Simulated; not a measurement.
## Magnetic state of GdTlTe2 from several starts

Aim: find out whether GdTlTe2 carries moments, and which collinear order costs least.

Main program and level: unnamed code; PBEsol with U = 6 eV on Gd f; plane-wave spin-polarised DFT, collinear, default PAW files, self-consistent single point.

### Step 1. Set-up

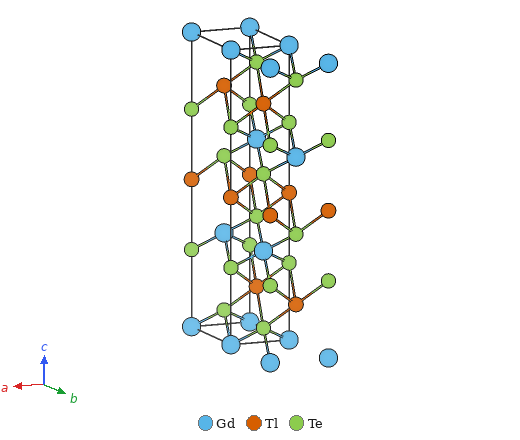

The cell as given, from a free direction (gadolinium blue, thallium orange, tellurium green). 1×2×1 cells are drawn. This picture shows the conventional cell, with its axes. Bonds to atoms that aren't drawn are left out. Some periodic images of atoms are drawn too.

### Step 2. Order 1, typed as ferro +

A self-consistent run from these starting moments shows which magnetic state they lead to.

All moments start parallel, the simplest order.

input.yaml reads:

```yaml
crystal:
  lattice:
    - [2.2461994078, 1.2968438328, 8.1286502263]
    - [-2.2461994078, 1.2968438328, 8.1286502263]
    - [0.0, -2.5936876655, 8.1286502263]
  atoms:
    - { symbol: Gd, position: [0.0, 0.0, 0.0], spin: 7.0 }
    - { symbol: Tl, position: [0.5, 0.5, 0.5] }
    - { symbol: Te, position: [0.7384081, 0.7384081, 0.7384081] }
    - { symbol: Te, position: [0.2615919, 0.2615919, 0.2615919] }
magnetization:
  spin_polarized: true
kpoints:
  mp_grid: { grid: [8, 8, 8] }
hamiltonian:
  xc: pbesol
  hubbard: { sites: [{ species: Gd, l: f, u_eff: 6.0 }] }
scf:
  occupations: { method: fermi_dirac, width: 0.02 }
checkpoint:
  write: ground.run
  compress: false
  write_wavefunctions: false
  write_every: 100000
```

The run is started by

```
> dft run input.yaml --threads 2 --pin off --max-ram 5120MiB --backend cpu --events-out ev --progress --plain --runs-dir out
```

Numbers of over 12 decimals in the logs are rounded to 6 here.

Output:

```text
basis.fft_grid_basis auto: the FFT boxes are laid along the combinations [[1, 0, -1], [0, 1, -1], [0, 0, 1]] of the cell's own vectors, 4.492, 4.492 and 8.532 Å long. The dense box has 32×32×60 points. Along the cell's own vectors, as sized, it would have 60×60×60, 3.52 times as many. Of the 12 symmetry operations that the crystal satisfies within crystal.symmetry.tolerance (time reversal apart; of a slab, those that [...]
Gd: projections on atomic orbitals take those of the free atom [Kr 4d10] 4f7 5s2 5p6 5d1 6s2, of charge +0.00 (hamiltonian.pseudopotentials.projection_atoms); the dataset's partial waves leave at most 2.5e-4 of an orbital's norm unspanned inside its sphere
Tl: projections on atomic orbitals take those of the free atom [Xe 4f14] 5d10 6s2 6p1, of charge +0.00 (hamiltonian.pseudopotentials.projection_atoms); the dataset's partial waves leave at most 3.0e-5 of an orbital's norm unspanned inside its sphere
Te: projections on atomic orbitals take those of the free atom [Kr] 4d10 5s2 5p4, of charge +0.00 (hamiltonian.pseudopotentials.projection_atoms); the dataset's partial waves leave at most 7.8e-6 of an orbital's norm unspanned inside its sphere
Engine: dft, aarch64-unknown-linux-gnu
Pseudopotentials: kind: paw
Pseudopotential: Gd, paw, valence charge 18, recommended cutoff 420 eV (normal), Gd.paw
Pseudopotential: Tl, paw, valence charge 13, recommended cutoff 420 eV (normal), Tl.paw
Pseudopotential: Te, paw, valence charge 16, recommended cutoff 420 eV (normal), Te.paw
Functional definition: PBEsol
  exchange = pbesol_x
  correlation = pbesol_c
Crystal: 4 atoms, lattice volume = 142.071 Å³
Basis set: ecut = 420 eV, 2799 PW (Γ), FFT grids on a1−a3, a2−a3, a3
Bands: 42, of which v1, the nominal top of the filled ones, is band 32 counted from 1 (31 counted from 0)
Symmetry: 12 space group operations
Space group: R-3m (ITA 166), of the structure as read, at distance tolerance 5.2e-5 Å
Magnetic group: BNS 166.97 (UNI 1327), of the structure as read, at distance tolerance 5.2e-5 Å
k-points: 65 of 512
Non-local potential: Gd, projectors of the file, l = 0: 3, l = 1: 2, l = 2: 2, l = 3: 3
Non-local potential: Tl, projectors of the file, l = 0: 2, l = 1: 2, l = 2: 2, l = 3: 1
Non-local potential: Te, projectors of the file, l = 0: 2, l = 1: 2, l = 2: 2, l = 3: 2
PAW form: soft (Blöchl's): semilocal exchange-correlation on the pseudo side does not see the compensation charge
PAW frozen core: Gd, regenerated for the run's functional, and the local potential with it (the file was generated under x = pbe(κ = 0.804, μ = 0.219515), c = pbe(β = 0.066725))
PAW frozen core: Tl, regenerated for the run's functional, and the local potential with it (the file was generated under x = pbe(κ = 0.804, μ = 0.219515), c = pbe(β = 0.066725))
PAW frozen core: Te, regenerated for the run's functional, and the local potential with it (the file was generated under x = pbe(κ = 0.804, μ = 0.219515), c = pbe(β = 0.066725))
PAW one-centre angular grid: Gd, 590 points (default); XC on 64 Gauss nodes
PAW one-centre angular grid: Tl, 590 points (default); XC on 64 Gauss nodes
PAW one-centre angular grid: Te, 590 points (default); XC on 64 Gauss nodes
Initial density: superposition of atomic densities (chi_scale 0.1, normalization cell, long waves kept (reshape's long-wave potential 0.12 eV rms))
Starting moments: Σ|m| = 7 μB on 1 of 4 sites
Initial wavefunctions: pseudopotential atomic-orbital guess
Functional: x = pbesol(κ = 0.804, μ = 0.123457), c = pbesol(β = 0.046)
SCF iter   1: F=—  HF=-34331.512077 eV  |F-HF|=—  |Δ(HF+E_count)|=         —  Δρ=2.00e-2 (↑1.96e-2 ↓2.00e-2)  dr2=8.26e0  dr2_m=2.05e-1  M=6.927 μB ∫|m|=7.155 μB  β_m=0.30  ethr=3.10e-3  ⟨swp⟩=6.7  Hψ=20871  notcnv=0
Mixer restart at iter 1: flushing history
preconditioner: auto → Resta (q_TF=auto, 2.382 Å⁻¹)  ε∞=5.5  [insulator: Δε(μ)=0.179 eV  Ē_g=8.694 eV  σ=0.020 eV  W_gap=0.73  n_scr=30 (ndim 8)  ℏωp=18.4 eV  f_vac=0.011  D(μ)=1.97/eV (n_scr^D=4)  ε∞_Penn≈5.5]
spin=Collinear: Resta preconditioning applied to the charge; magnetization (m = ρ↑ − ρ↓) channel mixes plain (no charge-response kernel on spin).
SCF iter   2: F=—  HF=-34330.489969 eV  |F-HF|=—  |Δ(HF+E_count)|=    1.02e0  Δρ=1.80e-2 (↑1.20e-2 ↓1.80e-2)  dr2=2.77e0  dr2_m=1.63e-1  M=6.990 μB ∫|m|=7.155 μB  β_m=0.53  ethr=3.10e-3  ⟨swp⟩=3.0  Hψ=7953  notcnv=0  defer=179
SCF iter   3: F=—  HF=-34330.454574 eV  |F-HF|=—  |Δ(HF+E_count)|=   3.54e-2  Δρ=7.36e-3 (↑6.00e-3 ↓7.36e-3)  dr2=1.04e-1  dr2_m=4.55e-2  M=7.000 μB ∫|m|=7.228 μB  β_m=0.63  ethr=3.10e-3  ⟨swp⟩=3.3  Hψ=9440  notcnv=0  defer=172
SCF iter   4: F=—  HF=-34330.533770 eV  |F-HF|=—  |Δ(HF+E_count)|=   7.92e-2  Δρ=3.20e-3 (↑1.27e-3 ↓3.20e-3)  dr2=3.09e-2  dr2_m=1.88e-3  M=7.000 μB ∫|m|=7.260 μB  β_m=0.65  ethr=1.65e-4  ⟨swp⟩=3.6  Hψ=13041  notcnv=0  defer=262
SCF iter   5: F=—  HF=-34330.543361 eV  |F-HF|=—  |Δ(HF+E_count)|=   9.59e-3  Δρ=7.90e-4 (↑5.12e-4 ↓7.90e-4)  dr2=2.43e-3  dr2_m=8.37e-5  M=7.000 μB ∫|m|=7.274 μB  β_m=0.81  ethr=4.90e-5  ⟨swp⟩=3.1  Hψ=11879  notcnv=0  defer=262
SCF iter   6: F=—  HF=-34330.543971 eV  |F-HF|=—  |Δ(HF+E_count)|=   6.10e-4  Δρ=2.08e-4 (↑1.28e-4 ↓2.08e-4)  dr2=1.86e-4  dr2_m=8.51e-6  M=7.000 μB ∫|m|=7.279 μB  β_m=0.90  ethr=3.86e-6  ⟨swp⟩=2.2  Hψ=11035  notcnv=0  defer=262
SCF iter   7: F=—  HF=-34330.544156 eV  |F-HF|=—  |Δ(HF+E_count)|=   1.85e-4  Δρ=4.97e-5 (↑4.16e-5 ↓4.97e-5)  dr2=1.90e-5  dr2_m=1.09e-7  M=7.000 μB ∫|m|=7.279 μB  β_m=0.91  ethr=2.95e-7  ⟨swp⟩=2.0  Hψ=9555  notcnv=0  defer=262
SCF iter   8: F=—  HF=-34330.544163 eV  |F-HF|=—  |Δ(HF+E_count)|=   6.92e-6  Δρ=1.46e-5 (↑1.46e-5 ↓1.44e-5)  dr2=1.96e-6  dr2_m=7.03e-9  M=7.000 μB ∫|m|=7.279 μB  β_m=0.95  ethr=3.01e-8  ⟨swp⟩=2.0  Hψ=9492  notcnv=0  defer=262
SCF iter   9: F=—  HF=-34330.544165 eV  |F-HF|=—  |Δ(HF+E_count)|=   1.64e-6  Δρ=5.26e-6 (↑5.26e-6 ↓5.09e-6)  dr2=3.04e-7  dr2_m=2.93e-9  M=7.000 μB ∫|m|=7.279 μB  β_m=0.98  ethr=3.12e-9  ⟨swp⟩=2.0  Hψ=9555  notcnv=0  defer=262
SCF iter  10: F=-34330.544165 eV  HF=-34330.544165 eV  |F-HF|=3.41e-9  |Δ(HF+E_count)|=   2.26e-7  Δρ=1.21e-6 (↑1.15e-6 ↓1.21e-6)  dr2=1.12e-8  dr2_m=1.16e-11  M=7.000 μB ∫|m|=7.279 μB  ethr=1.59e-10  ⟨swp⟩=1.2  Hψ=14535  notcnv=0
SCF 1 converged in 10 iterations: F = -34330.544165 eV  dr2 = 1.12e-8
  greatest PAW one-centre occupation: 0.998 electrons in one spin orbital (limit 2), on the Te atom at site 3 (counted from 0), in its partial waves of l = 2
SCF converged after 10 iterations
Magnetization: 7.0000 μB (35.0000 up, 28.0000 down)
Absolute magnetization: 7.2794 μB (∫|ρ↑−ρ↓|, with the PAW one-centre terms)
Spin contamination: 0.0163 ħ² per cell (⟨S²⟩ above its minimum at these occupations)
Per-site moments (μB) at R_I (Å): [(7.053090, 1.290532), (-0.011736, 1.434036), (-0.044042, 1.290532), (-0.044042, 1.290532)]
Free energy (F): -34330.544165 eV
Harris-Foulkes:  -34330.544165 eV  (|F-HF|=3.41e-9)
Internal energy: -34330.544164 eV  (E = F + TS)
E sigma→0 (E₀):  -34330.544164 eV
Entropy (-TS):   -0.000001 eV (-0.000 meV/atom)
Fermi energy:    8.922002 eV
--- Per-component energies (eV) ---
  E_band       = -661.667558
  E_kinetic    = 1095.944307
  E_local      = -6321.351847  (includes V_loc(G=0)·N_el)
  E_nonlocal   = -6.056532
  E_hartree    = 3165.463146
  E_xc         = -707.703180
  E_vxc        = -603.334556  (∫ρ·V_xc dr)
  E_hubbard    = 0.090988  (on-site DFT+U / exact-exchange correction)
  E_vhub       = -20.897947  (the Hubbard potential's part of the band-sum identity)
  E_paw        = -25531.609936  (= ΣΔE_a)
  E_vpaw       = -1136.893283  (= ΣTr[D̂ρ^β])
  E_aug_tail   = -0.000364  (compensation charges beyond the density's cutoff)
  E_ewald      = -6026.769813
  E_core_change = 1.449066  (= ΣΔE_core)
  E_smearing   = -0.000001  (= −TS)
  E_closure    = 0.000000  (closes the sum)
  Σ components = -34330.544165   (vs F -34330.544165, Δ=0.00e0)
Occupation matrices written to <dir>
```

Wall time 26 s (2 threads of Arm Neoverse V2, shared host); peak memory 0.95 GiB; 49 s of CPU time.

Site moment by atom:

```tsv
atom	site moment (μB)
Gd1	7.05
Tl2	-0.01
Te3	-0.04
Te4	-0.04
```

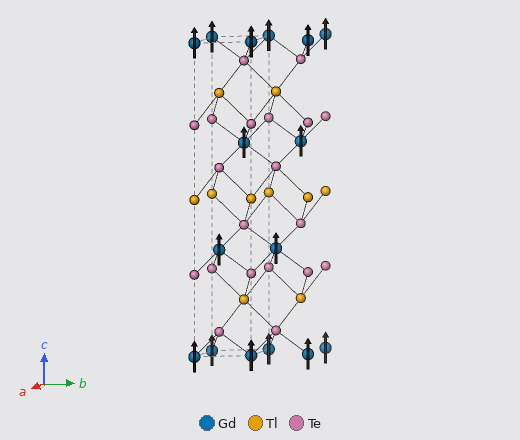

Site moment as arrows, the longest 7.05 μB. Up and down stand for the sign. Arrows give size and sign along the axis of quantisation, drawn up and down the page. Bonds to atoms that aren't drawn are left out. 1×2×1 conventional cells are drawn. Some periodic images of atoms are drawn too.

The run ends ferromagnetic, with moments up to 7.05 μB.

### Step 3. Order 2, typed as antiferro q=(0,0,1/2) +−

Wavevectors q are in fractions of the reciprocal vectors of the first cell as typed.

Opposed moments come next; the k mesh has the same density, so that energies compare.

This order needs a doubled cell of 8 atoms.

input.yaml, the sections that differ from step 2:

```yaml
crystal:
  lattice:
    - [2.2461994078, 1.2968438328, 8.1286502263]
    - [-2.2461994078, 1.2968438328, 8.1286502263]
    - [0.0, -5.187375331, 16.2573004526]
  atoms:
    - { symbol: Gd, position: [0.0, 0.0, 0.0], spin: 7.0 }
    - { symbol: Gd, position: [0.0, 0.0, 0.5], spin: -7.0 }
    - { symbol: Tl, position: [0.5, 0.5, 0.25] }
    - { symbol: Tl, position: [0.5, 0.5, 0.75] }
    - { symbol: Te, position: [0.7384081, 0.7384081, 0.36920405] }
    - { symbol: Te, position: [0.7384081, 0.7384081, 0.86920405] }
    - { symbol: Te, position: [0.2615919, 0.2615919, 0.13079595] }
    - { symbol: Te, position: [0.2615919, 0.2615919, 0.63079595] }
kpoints:
  mp_grid: { grid: [8, 8, 4] }
# magnetization, hamiltonian, scf, checkpoint: as in step 2
```

Output:

```text
[...]
Crystal: 8 atoms, lattice volume = 284.142 Å³
Basis set: ecut = 420 eV, 5577 PW (Γ), FFT grids on a1−a2, a2, −a1−a2+a3
Bands: 84, of which v1, the nominal top of the filled ones, is band 63 counted from 1 (62 counted from 0)
Symmetry: 4 space group operations
[...]
k-points: 78 of 256
[...]
Starting moments: Σ|m| = 14 μB on 2 of 8 sites
Starting magnetic order: antiferromagnet; a translation exchanges its spin sublattices: spin-degenerate at every k-point
[...]
SCF iter   1: F=—  HF=-68663.044475 eV  |F-HF|=—  |Δ(HF+E_count)|=         —  Δρ=1.99e-2 (↑1.99e-2 ↓1.99e-2)  dr2=1.66e1  dr2_m=4.17e-1  M=0.000 μB ∫|m|=14.278 μB  β_m=0.30  ethr=3.10e-3  ⟨swp⟩=6.0  Hψ=24020  notcnv=0  defer=7
[...]
spin=Collinear: Kerker preconditioning applied to the charge; magnetization (m = ρ↑ − ρ↓) channel mixes plain (no charge-response kernel on spin).
SCF iter   2: F=—  HF=-68662.086867 eV  |F-HF|=—  |Δ(HF+E_count)|=   9.58e-1  Δρ=1.58e-2 (↑1.58e-2 ↓1.58e-2)  dr2=1.05e1  dr2_m=2.86e-1  M=0.000 μB ∫|m|=14.310 μB  β_m=0.65  ethr=3.10e-3  ⟨swp⟩=2.5  Hψ=8585  notcnv=0  defer=388
[...]
SCF iter  10: F=-68661.092900 eV  HF=-68661.092900 eV  |F-HF|=5.46e-9  |Δ(HF+E_count)|=   1.70e-7  Δρ=1.18e-6 (↑1.18e-6 ↓1.18e-6)  dr2=2.45e-8  dr2_m=6.50e-10  M=0.000 μB ∫|m|=14.476 μB  ethr=7.94e-11  ⟨swp⟩=2.1  Hψ=19762  notcnv=0
SCF 1 converged in 10 iterations: F = -68661.092900 eV  dr2 = 2.45e-8
[...]
SCF converged after 10 iterations
Magnetization: 0.0000 μB (63.0000 up, 63.0000 down)
Absolute magnetization: 14.4775 μB (∫|ρ↑−ρ↓|, with the PAW one-centre terms)
[...]
Per-site moments (μB) at R_I (Å): [(7.062793, 1.290532), (-7.062793, 1.290532), (-6.330164608775454e-16, 1.434036), (6.292473798337944e-16, 1.434036), (0.013653, 1.290532), (-0.013653, 1.290532), (-0.013653, 1.290532), (0.013653, 1.290532)]
Free energy (F): -68661.092900 eV
[...]
Internal energy: -68661.092900 eV  (E = F + TS)
E sigma→0 (E₀):  -68661.092900 eV
Entropy (-TS):   -0.000000 eV (-0.000 meV/atom)
Fermi energy:    8.966960 eV
[...]
Occupation matrices written to <dir>
```

It took 79 s on 2 threads; peak memory 2.8 GiB; 2.6 min of CPU time.

Site moment by atom:

```tsv
atom	site moment (μB)
Gd1	7.06
Gd2	-7.06
Tl3	0.00
Tl4	0.00
Te5	0.01
Te6	-0.01
Te7	-0.01
Te8	0.01
```

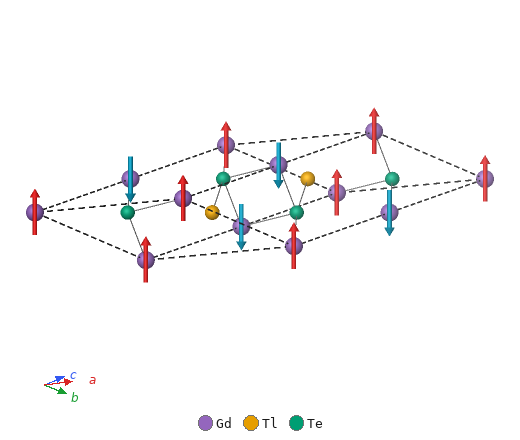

Site moment as arrows, the longest 7.06 μB. Up and down stand for the sign. Arrows give size and sign along the axis of quantisation, drawn up and down the page. The two directions have two colours. Bonds to atoms that aren't drawn are left out. Some periodic images of atoms are drawn too.

The run ends antiferromagnetic, with moments up to 7.06 μB, 0.571 meV an atom below the first run in free energy.

### Step 4. Energies of the orders

Lowest of the starts tried; no proof of the ground state. Ranking, by row:

```tsv
typed order	final state	order kept	energy over the lowest (meV an atom)	energy (meV a magnetic atom)	largest moment (μB)	net moment (μB a cell)	atoms
antiferro q=(0,0,1/2) +-	antiferromagnetic	yes	0	0	7.063	0	8
ferro +	ferromagnetic	yes	0.571	2.285	7.053	7	4
```

### Step 5. Results

```json
{"lowest state found": "antiferromagnetic (typed antiferro q=(0,0,1/2) +−)", "largest site moment in that state": "7.06 μB", "net moment a cell in that state": "0 μB", "next state": "ferromagnetic, 2.29 meV a magnetic atom higher"}
```

In words: Of the runs that finished, the antiferromagnetic state from the start «antiferro q=(0,0,1/2) +−» lies lowest, with moments up to 7.06 μB, 2.3 meV a magnetic atom below the next, a ferromagnetic state. The moments on Gd change by no more than 1 % between the orders, so they keep their size.

Caveats: Only 2 distinct end states were reached, which is no proof of the ground state: further patterns and wavevectors are not in the ranking. The cell is a computed entry of a database, at its computed volume; whether it is the phase that this substance takes at low temperature was not checked, so the results belong to this structure alone. The 4f shell is half filled, so it carries no orbital moment to first order.

[Logs and program files are shortened in this print: banners, set-up blocks, solver, clock and traceback lines can be left out without a mark of their own.]

[Logs are printed without paths, hosts, clocks, repeated set-up lines and the standing remarks that a program may print on its own settings, such as how far it seeks lower states.]

[Hosts, paths, dates, database ids (printed as entryN), source tags and the programs' standing remarks are cut or masked in the printed files.]

[Where a cell is said to come from a database of computed structures, the database is the Materials Project.]
